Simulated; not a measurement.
# RbSrCl3 (Pm-3m): equation of state with a fit

Where is the equilibrium volume of RbSrCl3 (Pm-3m), and how stiff is it? A script is to give an equation of state with a fit; the system is RbSrCl3 (Pm-3m).

Computed with the Python package of the program. Level of theory: DFT r2SCAN, plane waves, PAW.

### Step 1. The structure

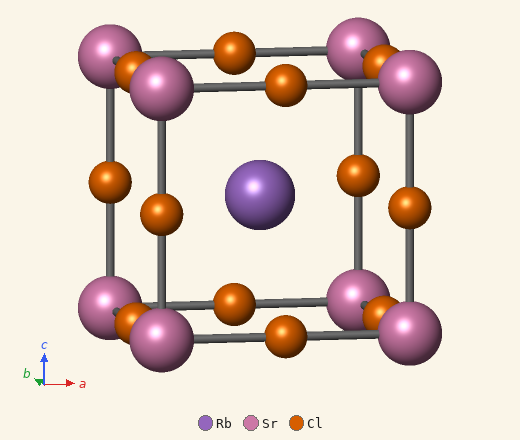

The structure that the script starts from, seen slightly off an axis (rubidium purple, strontium pink, chlorine orange). Atoms on cell faces are repeated.

No structure file is read: the coordinates are typed or built in the script.

### Step 2. The code

eos_rbsrcl3.py reads:

```python
"""Energy against volume for RbSrCl3, with a fit."""

import dft as az
import numpy as np
from pymatgen.analysis.eos import EOS

vectors0 = np.array([
    [5.696304, 0.0, 0.0],
    [0.0, 5.696304, 0.0],
    [0.0, 0.0, 5.696304],
])
sites = [
    ("Rb", (0.5, 0.5, 0.5)),
    ("Sr", (0.0, 0.0, 0.0)),
    ("Cl", (0.5, 0.0, 0.0)),
    ("Cl", (0.0, 0.5, 0.0)),
    ("Cl", (0.0, 0.0, 0.5)),
]


def crystal_on(cell):
    crystal = az.Crystal(lattice=az.Lattice.of(cell))
    for symbol, position in sites:
        crystal = crystal.atom(symbol, position)
    return crystal


def main() -> None:
    # scale the volume, keep shape and fractions
    volumes, energies, pressures = [], [], []
    for scale in np.linspace(0.92, 1.08, 7):
        cell = vectors0 * scale ** (1 / 3)
        setup = (
            crystal_on(cell).calculation()
            .pseudopotentials("paw")
            .occupations("fixed")
            .functional(az.Functional.R2SCAN)
            .basis(600)
            .kpoints(4, 4, 4)
            .stress()
        )
        data = setup.run().report
        volumes.append(abs(np.linalg.det(cell)) / len(sites))
        energies.append(data["free_energy_ev"] / len(sites))
        pressures.append(np.trace(data["stress_gpa"]) / 3)
        print(f"V = {volumes[-1]:8.4f} A^3/atom  F = {energies[-1]:.5f} eV/atom  P = {pressures[-1]:8.3f} GPa")

    for form in ["birch_murnaghan", "vinet"]:
        fit = EOS(eos_name=form).fit(volumes, energies)
        print(f"{form:18s} V0 {fit.v0:8.4f} A^3/atom  B0 {fit.b0_GPa:7.1f} GPa  B1 {fit.b1:5.2f}")


if __name__ == "__main__":
    main()
```

### Step 3. The input behind the calls

The engine receives this input (first run):

```yaml
crystal:
  lattice:
    - [5.540161621145774, 0.0, 0.0]
    - [0.0, 5.540161621145774, 0.0]
    - [0.0, 0.0, 5.540161621145774]
  atoms:
    - { symbol: Rb, position: [0.5, 0.5, 0.5] }
    - { symbol: Sr, position: [0.0, 0.0, 0.0] }
    - { symbol: Cl, position: [0.5, 0.0, 0.0] }
    - { symbol: Cl, position: [0.0, 0.5, 0.0] }
    - { symbol: Cl, position: [0.0, 0.0, 0.5] }
basis:
  ecutwfc: 600.0
kpoints:
  mp_grid:
    grid: [4, 4, 4]
hamiltonian:
  xc: r2scan
  pseudopotentials:
    kind: paw
scf:
  occupations:
    method: fixed
output:
  stress: true
```

### Step 4. Running it

Run with:

```bash
python eos_rbsrcl3.py
```

What it wrote:

```text
V =  34.0093 A^3/atom  F = -2019.27748 eV/atom  P =    1.481 GPa
V =  34.9950 A^3/atom  F = -2019.28410 eV/atom  P =    0.692 GPa
V =  35.9808 A^3/atom  F = -2019.28623 eV/atom  P =    0.017 GPa
V =  36.9666 A^3/atom  F = -2019.28451 eV/atom  P =   -0.562 GPa
V =  37.9524 A^3/atom  F = -2019.27949 eV/atom  P =   -1.058 GPa
V =  38.9381 A^3/atom  F = -2019.27164 eV/atom  P =   -1.483 GPa
V =  39.9239 A^3/atom  F = -2019.26136 eV/atom  P =   -1.846 GPa
birch_murnaghan    V0  36.0075 A^3/atom  B0    22.7 GPa  B1  4.65
vinet              V0  36.0084 A^3/atom  B0    22.7 GPa  B1  4.60
```

Run time: 72 s. Hardware: 1 thread of Arm Neoverse V1, shared host; peak memory 1.1 GiB.

### Step 5. Inputs of later runs

The engine's inputs for some of the other runs:

Run 3, against run 1:

```diff
@@ -3,3 +3,3 @@
-    - [5.540161621145774, 0.0, 0.0]
-    - [0.0, 5.540161621145774, 0.0]
-    - [0.0, 0.0, 5.540161621145774]
+    - [5.645213319592264, 0.0, 0.0]
+    - [0.0, 5.645213319592264, 0.0]
+    - [0.0, 0.0, 5.645213319592264]
```

Run 4, against run 1:

```diff
@@ -3,3 +3,3 @@
-    - [5.540161621145774, 0.0, 0.0]
-    - [0.0, 5.540161621145774, 0.0]
-    - [0.0, 0.0, 5.540161621145774]
+    - [5.696304, 0.0, 0.0]
+    - [0.0, 5.696304, 0.0]
+    - [0.0, 0.0, 5.696304]
```

Run 5, against run 1:

```diff
@@ -3,3 +3,3 @@
-    - [5.540161621145774, 0.0, 0.0]
-    - [0.0, 5.540161621145774, 0.0]
-    - [0.0, 0.0, 5.540161621145774]
+    - [5.746494286551747, 0.0, 0.0]
+    - [0.0, 5.746494286551747, 0.0]
+    - [0.0, 0.0, 5.746494286551747]
```

### Step 6. What each run gave

One row for each of the 7 runs:

| run | volume (Å³/atom) | energy from run 3 (meV/atom) | pressure (GPa) | gap on the mesh (eV) | SCF cycles | CPU time (s) |
| --- | --- | --- | --- | --- | --- | --- |
| 1 | 34.009 | 8.75 | 1.48 | 5.50 | 6 | 10 |
| 2 | 34.995 | 2.13 | 0.69 | 5.43 | 6 | 9.6 |
| 3 | 35.981 | 0.00 | 0.02 | 5.37 | 6 | 9.5 |
| 4 | 36.967 | 1.72 | -0.56 | 5.31 | 6 | 10 |
| 5 | 37.952 | 6.74 | -1.06 | 5.25 | 6 | 9.8 |
| 6 | 38.938 | 14.59 | -1.48 | 5.20 | 6 | 9.6 |
| 7 | 39.924 | 24.86 | -1.85 | 5.15 | 6 | 9.8 |

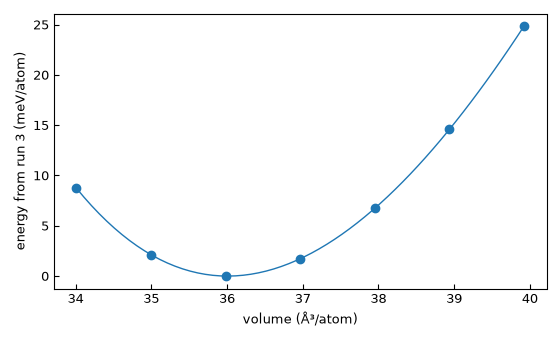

Energy against volume; the line is a third-order Birch-Murnaghan fit.

### Step 7. Summary of results

| quantity | value |
| --- | --- |
| runs compared | 7 |
| range of energy | 24.86 meV/atom |
| lowest point, volume (Å³/atom) | 35.981 |
| equilibrium volume (fit) | 36.01 Å³/atom |
| bulk modulus (fit) | 23 GPa |

**Reading.** A third-order Birch-Murnaghan fit through the 7 points has its minimum at 36.01 Å³ an atom, 2.6 % below the typed cell, with a bulk modulus of 23 GPa and dB/dP = 4.6. From that minimum the energy rises by 8.8 meV an atom on the compressed side and 24.9 meV on the expanded side. Notes:
- Pressure is positive in compression.
- The structure comes from a database of computed cells and needn't be a stable or known phase.
